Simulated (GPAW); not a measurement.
## Cost against accuracy in the optics of HfSi2

Aim: to see which settings the spectrum of HfSi2 depends on, and what each costs.

Method: DFT, PBE, plane-wave PAW (GPAW data sets), scalar-relativistic, RPA, optical limit, in GPAW 26.7.0.

### 1. Starting point

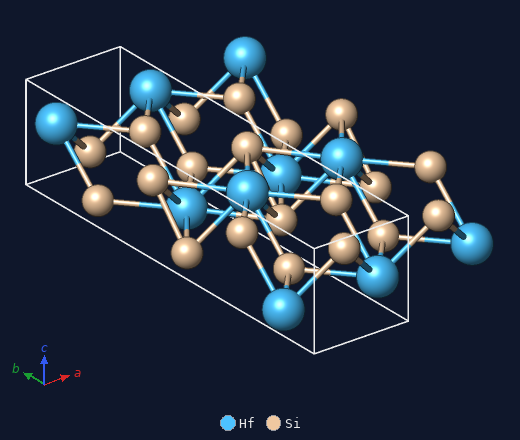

The cell as given, from a free direction (hafnium blue, silicon light orange). 2×1×1 cells are drawn. This picture shows the conventional cell, with its axes. Some periodic images of atoms are drawn too.

### 2. Ground state

First the ground state: is it a metal or has it a gap?

This step: DFT, PBE, plane-wave PAW (GPAW data sets), scalar-relativistic, ground state (GPAW 26.7.0).

Contents of gs.py:

```python
from ase import Atoms
from ase.dft.bandgap import bandgap
from gpaw import GPAW, PW, FermiDirac

atoms = Atoms(['Hf', 'Hf', 'Si', 'Si', 'Si', 'Si'],
              cell=[[1.836000000000, -7.285000000000, 0.000000000000],
                    [1.836000000000, 7.285000000000, 0.000000000000],
                    [0.000000000000, 0.000000000000, 3.641000000000]],
              scaled_positions=[[0.106000000000, 0.894000000000, 0.250000000000],
                                [0.894000000000, 0.106000000000, 0.750000000000],
                                [0.750000000000, 0.250000000000, 0.250000000000],
                                [0.250000000000, 0.750000000000, 0.750000000000],
                                [0.441000000000, 0.559000000000, 0.250000000000],
                                [0.559000000000, 0.441000000000, 0.750000000000]],
              pbc=[True, True, True])
atoms.calc = GPAW(mode=PW(450), xc='PBE', kpts={'size': (6, 6, 6), 'gamma': True},
                  occupations=FermiDirac(0.05), maxiter=150, txt='gs.txt')
print('energy (eV)', atoms.get_potential_energy())
print('Fermi level (eV)', atoms.calc.get_fermi_level())
print('valence electrons', atoms.calc.get_number_of_electrons())
print('gap (eV)', bandgap(atoms.calc, output=None)[0])
print('direct gap (eV)', bandgap(atoms.calc, direct=True, output=None)[0])
atoms.calc.write('gs.gpw')
```

Run with:

```console
> OMP_NUM_THREADS=1 python gs.py
```

Numbers of over 12 decimals in the logs are rounded to 6 here.

The program printed:

```text
__  _  _
 | _ |_)|_||  |
 |__||  | ||/\| - 26.7.0

Versions:
  Python: 3.12.14
  ASE:    3.29.0
  Numpy:  2.5.5
  Scipy:  1.18.1
  Libxc:  7.0.0

Input parameters:
  mode=PW(ecut=450.000000),
  kpts=MonkhorstPack(size=(6, 6, 6), gamma=True),
  maxiter=150,
  occupations=Occupations(name='fermi-dirac', width=0.05, fixmagmom=False),
  xc=XC(name='PBE')

Diagonalizing LCAO Hamiltonian
Converting LCAO to pw mode

[...]
|          0 |       -51.489 |     2.000 |
|        ... |               |           |
|         11 |         6.531 |     2.000 |
|         12 |         7.106 |     2.000 |
[...]
|         26 |        12.746 |     0.000 |
|         27 |        12.883 |     0.000 |

No gap
No difference between direct/indirect transitions

--- standard output ---
energy (eV) -39.924946
Fermi level (eV) 10.367322
valence electrons 40.0
gap (eV) 0.0
direct gap (eV) 0.0
[key lines of the parts left out:]
Converged in 10 steps
Free energy:     -39.931272
dipole moment: (-0.000040, 0.000000, -0.000040)  # |e|*Ang
```

The job ended after 2.2 min (1 thread of Arm Neoverse V1, shared host; peak memory 0.27 GiB).

This step gave:

| Item | Value |
| --- | --- |
| energy | -39.92 eV |
| Fermi energy | 10.37 eV |
| electrons | 40 |

There are states at the Fermi level within the smearing, so the occupations stay smeared and the carriers get a Drude term.

### 3. Bands for the response

The response needs many more empty bands than the density does.

This step: DFT, PBE, plane-wave PAW (GPAW data sets), scalar-relativistic, bands at fixed density (GPAW 26.7.0).

Contents of nscf.py:

```python
from ase.dft.bandgap import bandgap
from gpaw import GPAW, FermiDirac

calc = GPAW('gs.gpw').fixed_density(kpts={'size': (10, 10, 10), 'gamma': True}, nbands=59, convergence={'bands': 53},
                                    occupations=FermiDirac(0.05), txt='nscf.txt')
print('gap (eV)', bandgap(calc, output=None)[0])
print('direct gap (eV)', bandgap(calc, direct=True, output=None)[0])
print('top band over the Fermi level (eV)', min(calc.get_eigenvalues(kpt=k)[52] for k in range(len(calc.get_ibz_k_points()))) - calc.get_fermi_level())
calc.write('full.gpw', mode='all')
```

Run with:

```console
> OMP_NUM_THREADS=1 python nscf.py
```

The program printed:

```text
Diagonalizing LCAO Hamiltonian
Converting LCAO to pw mode
convergence criteria:
- Maximum integral of absolute [eigenst]ate change: 4e-08 eV^2 / valence electron
maximum number of iterations: 150

SCF iterations
|iter     |      energy | eigst |  dens |
|iter:   1||             | +2.70 |       |
|iter:   2||             | +1.69 |       |
|iter:   3||             | +0.75 |       |
[...]
|iter:  11||             | -6.08 |       |
|iter:  12||             | -6.84 |       |
|iter:  13||             | -7.45c|       |
SCF steps: 13
  __  _  _
 | _ |_)|_||  |
 |__||  | ||/\| - 26.7.0

Versions:
  Python: 3.12.14
  ASE:    3.29.0
  Numpy:  2.5.5
  Scipy:  1.18.1
  Libxc:  7.0.0

Input parameters:
  mode=PW(ecut=450.000000),
  convergence={'bands': 53},
  gpts=array([40, 40, 18]),
  kpts=MonkhorstPack(size=(10, 10, 10), gamma=True),
  maxiter=150,
  nbands=59,
  occupations=Occupations(name='fermi-dirac', width=0.05, fixmagmom=False),
  parallel={},
  xc=XC(name='PBE')

--- standard output ---
gap (eV) 0.0
direct gap (eV) 0.0
top band over the Fermi level (eV) 16.473568
```

Elapsed: 23 min, on 1 thread; peak memory 0.93 GiB.

### 4. Dielectric function, RPA

Transitions between filled and empty bands, summed over the zone, give the optical response, so mesh, band count and broadening shape it.

The induced potential is part of this response.

This step: DFT, PBE, plane-wave PAW (GPAW data sets), scalar-relativistic, RPA, optical limit (GPAW 26.7.0).

Contents of df.py:

```python
from gpaw.response.df import DielectricFunction

df = DielectricFunction('full.gpw', frequencies={'type': 'nonlinear', 'domega0': 0.03, 'omega2': 8},
                        ecut=50,
                        eta=0.2,
                        nbands=53,
                        rate=0.1,
                        txt='df.txt')
for direction in ['x', 'y', 'z']:
    df.get_dielectric_function(xc='RPA', direction=direction, filename=f'df_{direction}.csv')
```

Run with:

```console
> OMP_NUM_THREADS=1 python df.py
```

The program printed:

```text
Using integrator: PointIntegrator
NonLinearFrequencyDescriptor(from 0.000 to 81.130 eV, 521 points)
Nonperiodic BCs:  [False False False]
Using integrator: PointIntegrator
NonLinearFrequencyDescriptor(from 0.000 to 81.130 eV, 521 points)
Nonperiodic BCs:  [False False False]
Using integrator: PointIntegrator

Calculating chi0 body with:
    Ground state adapter containing:
    Number of spins: 1
    Number of kpoints: 1000
    Number of irreducible kpoints: 282
    Number of completely occupied states: 18
    Number of partially occupied states: 22

[...]
Integral kind: spectral function wings

Calculating drude chi0 with:
    Number of frequency points:521
    Plasma frequency decay rate: 0.1 eV

    Ground state adapter containing:
    Number of spins: 1
    Number of kpoints: 1000
    Number of irreducible kpoints: 282
    Number of completely occupied states: 18
    Number of partially occupied states: 22

Symmetries of q_c:
    Direct symmetries (Uq -> q): 4
    Indirect symmetries (TUq -> q): 0
In total 4 allowed symmetries.

282 groups of equivalent kpoints. 71.8% reduction.

Integral kind: intraband
Plasma frequency:
[[3.75+0.j 0.  +0.j 0.  +0.j]
 [0.  +0.j 2.97+0.j 0.  +0.j]
 [0.  +0.j 0.  +0.j 4.67+0.j]]
```

Elapsed: 5.9 min, on 1 thread; peak memory 0.45 GiB.

The Im ε has structure finer than the step of the table below, so its rows give means over 1 eV, whole bins alone (the curve runs from 0.305 to 15.0 eV). Peaks (eV: height): E ∥ x 1.8: 24.7; E ∥ y 1.1: 24.6, 2.4: 28.5; E ∥ z 3.3: 22.3.

Sum at mesh points, not converged in k. Table of Im ε by photon energy; means over each step:

```csv
photon energy (eV),E ∥ x,E ∥ y,E ∥ z
1,38.8,21.9,25.6
2,22.3,23.9,20.2
3,17.1,23.7,20.7
4,17.3,15.7,19.5
5,13.8,12.6,14.9
6,9.48,9.35,9.44
7,6.04,7.12,6.20
8,3.96,4.49,3.79
9,2.72,2.65,2.46
10,1.89,1.73,1.57
11,1.32,1.22,1.12
12,0.885,0.899,0.790
13,0.665,0.624,0.601
14,0.490,0.429,0.400
```

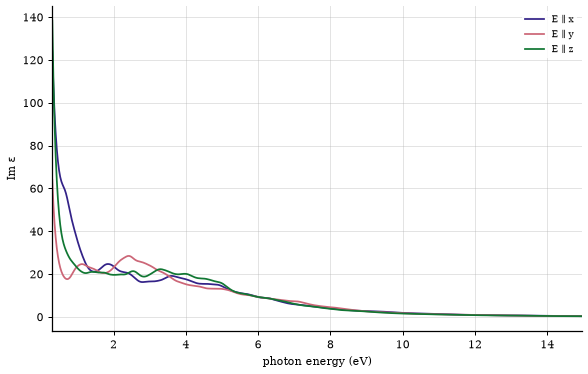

Im ε, plotted against photon energy.

### 5. Broadening, 0.02 eV

The broadening is typed; it stands in for lifetimes and for the finite mesh, and it sets peak heights.

Contents of df.py:

```python
from gpaw.response.df import DielectricFunction

df = DielectricFunction('full.gpw', frequencies={'type': 'nonlinear', 'domega0': 0.03, 'omega2': 8},
                        ecut=50,
                        eta=0.02,
                        nbands=53,
                        rate=0.1,
                        txt='df.txt')
for direction in ['x']:
    df.get_dielectric_function(xc='RPA', direction=direction, filename=f'df_{direction}.csv')
```

Run with:

```console
> OMP_NUM_THREADS=1 python df.py
```

The program printed:

```text
Using integrator: PointIntegrator
NonLinearFrequencyDescriptor(from 0.000 to 81.130 eV, 521 points)
Nonperiodic BCs:  [False False False]
Using integrator: PointIntegrator
NonLinearFrequencyDescriptor(from 0.000 to 81.130 eV, 521 points)
Nonperiodic BCs:  [False False False]
Using integrator: PointIntegrator

Calculating chi0 body with:
    Ground state adapter containing:
    Number of spins: 1
    Number of kpoints: 1000
    Number of irreducible kpoints: 282
    Number of completely occupied states: 18
    Number of partially occupied states: 22

[...]
Integral kind: spectral function wings

Calculating drude chi0 with:
    Number of frequency points:521
    Plasma frequency decay rate: 0.1 eV

    Ground state adapter containing:
    Number of spins: 1
    Number of kpoints: 1000
    Number of irreducible kpoints: 282
    Number of completely occupied states: 18
    Number of partially occupied states: 22

Symmetries of q_c:
    Direct symmetries (Uq -> q): 4
    Indirect symmetries (TUq -> q): 0
In total 4 allowed symmetries.

282 groups of equivalent kpoints. 71.8% reduction.

Integral kind: intraband
Plasma frequency:
[[3.75+0.j 0.  +0.j 0.  +0.j]
 [0.  +0.j 2.97+0.j 0.  +0.j]
 [0.  +0.j 0.  +0.j 4.67+0.j]]
```

The job ended after 6.1 min (1 thread; peak memory 0.45 GiB).

The Im ε has structure finer than the step of the table below, so its rows give means over 1 eV, whole bins alone (the curve runs from 0.305 to 15.0 eV). Peaks (eV: height): base run 1.8: 24.7; broadening, 0.02 eV 0.7: 151, 0.9: 58.9, 1.8: 35.6.

The runs together. The Im ε by photon energy; means over each step:

```csv
photon energy (eV),base run,"broadening, 0.02 eV"
1,38.8,44.7
2,22.3,24.5
3,17.1,16.5
4,17.3,18.6
5,13.8,14.6
6,9.48,9.68
7,6.04,5.84
8,3.96,3.78
9,2.72,2.60
10,1.89,1.76
11,1.32,1.23
12,0.885,0.788
13,0.665,0.597
14,0.490,0.442
```

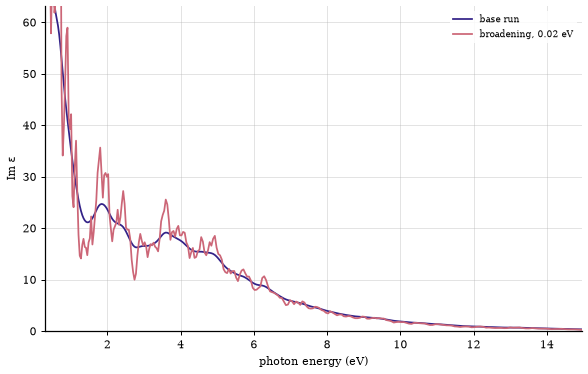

Im ε, plotted against photon energy.

### 6. Another setting tried

In this try the input is made faulty on purpose, to show what that does.

Edit df.py of step 5 so:

```diff
@@ -4,4 +4,4 @@
                         ecut=50,
-                        eta=0.02,
-                        nbands=53,
+                        eta=0.2,
+                        nbands=21,
                         rate=0.1,
```

Run with:

```console
> OMP_NUM_THREADS=1 python df.py
```

The program printed:

```text
Using integrator: PointIntegrator
NonLinearFrequencyDescriptor(from 0.000 to 63.696 eV, 495 points)
Nonperiodic BCs:  [False False False]
Using integrator: PointIntegrator
NonLinearFrequencyDescriptor(from 0.000 to 63.696 eV, 495 points)
Nonperiodic BCs:  [False False False]
Using integrator: PointIntegrator

Calculating chi0 body with:
    Ground state adapter containing:
    Number of spins: 1
    Number of kpoints: 1000
    Number of irreducible kpoints: 282
    Number of completely occupied states: 18
    Number of partially occupied states: 22

    Linear response parametrization:
    q_c: [0.0, 0.0, 0.0]
    Number of frequency points: 495
    Planewave cutoff: 50.0
    Number of bands: 21
    Number of planewaves: 75
    Broadening (eta): 0.2

Integrating chi0 body.

Symmetries of q_c:
    Direct symmetries (Uq -> q): 4
    Indirect symmetries (TUq -> q): 0
In total 4 allowed symmetries.

282 groups of equivalent kpoints. 71.8% reduction.

Integral kind: spectral function

Calculating chi0 optical extensions with:
    Ground state adapter containing:
    Number of spins: 1
    Number of kpoints: 1000
    Number of irreducible kpoints: 282
    Number of completely occupied states: 18
    Number of partially occupied states: 22

    Linear response parametrization:
    Number of frequency points: 495
    Planewave cutoff: 50.0
    Number of bands: 21
    Number of planewaves: 75
    Broadening (eta): 0.2
Integrating chi0 head and wings.

Symmetries of q_c:
    Direct symmetries (Uq -> q): 4
    Indirect symmetries (TUq -> q): 0
In total 4 allowed symmetries.

282 groups of equivalent kpoints. 71.8% reduction.

Integral kind: spectral function wings

Calculating drude chi0 with:
    Number of frequency points:495
    Plasma frequency decay rate: 0.1 eV

    Ground state adapter containing:
    Number of spins: 1
    Number of kpoints: 1000
    Number of irreducible kpoints: 282
    Number of completely occupied states: 18
    Number of partially occupied states: 22

Symmetries of q_c:
    Direct symmetries (Uq -> q): 4
    Indirect symmetries (TUq -> q): 0
In total 4 allowed symmetries.

282 groups of equivalent kpoints. 71.8% reduction.

Integral kind: intraband
Plasma frequency:
[[3.75+0.j 0.  +0.j 0.  +0.j]
 [0.  +0.j 2.97+0.j 0.  +0.j]
 [0.  +0.j 0.  +0.j 4.67+0.j]]
```

Run time: 84 s. Hardware: 1 thread; peak memory 0.43 GiB.

The run finished. A setting was moved off its sound value on purpose, so it serves as a test and not as the result.

The fault put into the input: too few bands in the response.

The base run's input doesn't have this fault.

The runs together. Im ε against photon energy; read off at these points:

```csv
photon energy (eV),sound run,this run
1.0,35.6,19.4
1.8,24.6,11.8
2.0,23.6,12.0
3.0,16.5,6.59
3.6,19.1,5.77
4.0,17.6,3.13
5.0,14.3,1.26
6.0,9.25,0.389
7.0,5.87,0.145
8.0,3.91,0.104
9.0,2.71,0.0661
10.0,1.85,0.0518
11.0,1.33,0.0587
12.0,0.883,0.0257
13.0,0.674,0.0147
14.0,0.485,0.0106
```

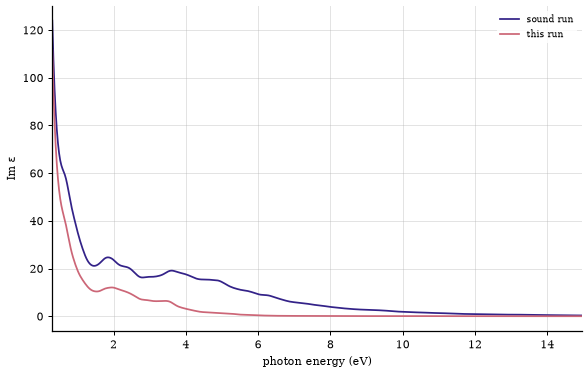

Im ε, plotted against photon energy.

### 7. Local-field cutoff, 15 eV

The size of the dielectric matrix is changed.

Contents of df.py:

```python
from gpaw.response.df import DielectricFunction

df = DielectricFunction('full.gpw', frequencies={'type': 'nonlinear', 'domega0': 0.03, 'omega2': 8},
                        ecut=15,
                        eta=0.2,
                        nbands=53,
                        rate=0.1,
                        txt='df.txt')
for direction in ['z']:
    df.get_dielectric_function(xc='RPA', direction=direction, filename=f'df_{direction}.csv')
```

Run with:

```console
> OMP_NUM_THREADS=1 python df.py
```

The program printed:

```text
Using integrator: PointIntegrator
NonLinearFrequencyDescriptor(from 0.000 to 81.130 eV, 521 points)
Nonperiodic BCs:  [False False False]
Using integrator: PointIntegrator
NonLinearFrequencyDescriptor(from 0.000 to 81.130 eV, 521 points)
Nonperiodic BCs:  [False False False]
Using integrator: PointIntegrator

Calculating chi0 body with:
    Ground state adapter containing:
    Number of spins: 1
    Number of kpoints: 1000
    Number of irreducible kpoints: 282
    Number of completely occupied states: 18
    Number of partially occupied states: 22

[...]
Integral kind: spectral function wings

Calculating drude chi0 with:
    Number of frequency points:521
    Plasma frequency decay rate: 0.1 eV

    Ground state adapter containing:
    Number of spins: 1
    Number of kpoints: 1000
    Number of irreducible kpoints: 282
    Number of completely occupied states: 18
    Number of partially occupied states: 22

Symmetries of q_c:
    Direct symmetries (Uq -> q): 4
    Indirect symmetries (TUq -> q): 0
In total 4 allowed symmetries.

282 groups of equivalent kpoints. 71.8% reduction.

Integral kind: intraband
Plasma frequency:
[[3.75+0.j 0.  +0.j 0.  +0.j]
 [0.  +0.j 2.97+0.j 0.  +0.j]
 [0.  +0.j 0.  +0.j 4.67+0.j]]
```

Wall time 5.3 min (1 thread); peak memory 0.35 GiB.

The local-field cutoff is low, so local fields may not be converged.

The Im ε has structure finer than the step of the table below, so its rows give means over 1 eV, whole bins alone (the curve runs from 0.305 to 15.0 eV). Peaks (eV: height): base run 3.3: 22.3; local-field cutoff, 15 eV 3.3: 22.3.

The runs together. The Im ε by photon energy; means over each step:

```csv
photon energy (eV),base run,"local-field cutoff, 15 eV"
1,25.6,25.7
2,20.2,20.3
3,20.7,20.8
4,19.5,19.6
5,14.9,14.9
6,9.44,9.48
7,6.20,6.09
8,3.79,3.72
9,2.46,2.43
10,1.57,1.55
11,1.12,1.12
12,0.790,0.792
13,0.601,0.609
14,0.400,0.398
```

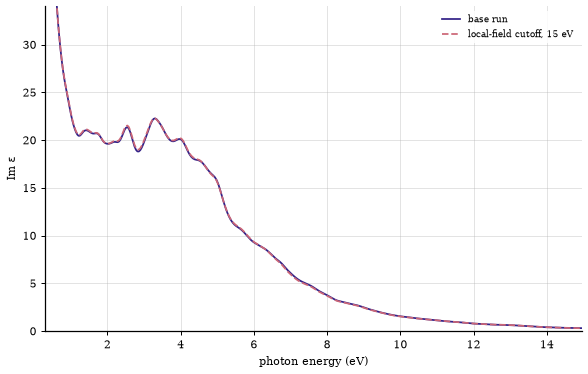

Im ε against photon energy.

### 8. Results

In words: The carriers' damping of 0.1 eV is typed, not computed; it shapes the response at the lowest energies. Spin-orbit coupling is left out although heavy atoms are present. In this version of GPAW the matrix elements of the optical limit are incomplete, which can lower ε − 1 by up to a tenth where first-row anions or d states rule, and shift it by more in d metals. GPAW's carrier term has the form −ωp²/(ω + i·rate)², which damps like twice the rate and fails at low energy, so the curves leave the lowest energies out. In the base run the sum runs over mesh points 0.18 Å⁻¹ apart with no interpolation, so peaks are partly noise of the mesh, and the Drude plasma energy, a sum over the Fermi surface, isn't converged.

[Machine, clock and banner lines and Python warnings are left out of the logs.]

[Logs are printed without paths, hosts, clocks, repeated set-up lines and the standing remarks that a program may print on its own settings, such as how far it seeks lower states.]

[Hosts, paths, dates, database ids (printed as entryN), source tags and the programs' standing remarks are cut or masked in the printed files.]
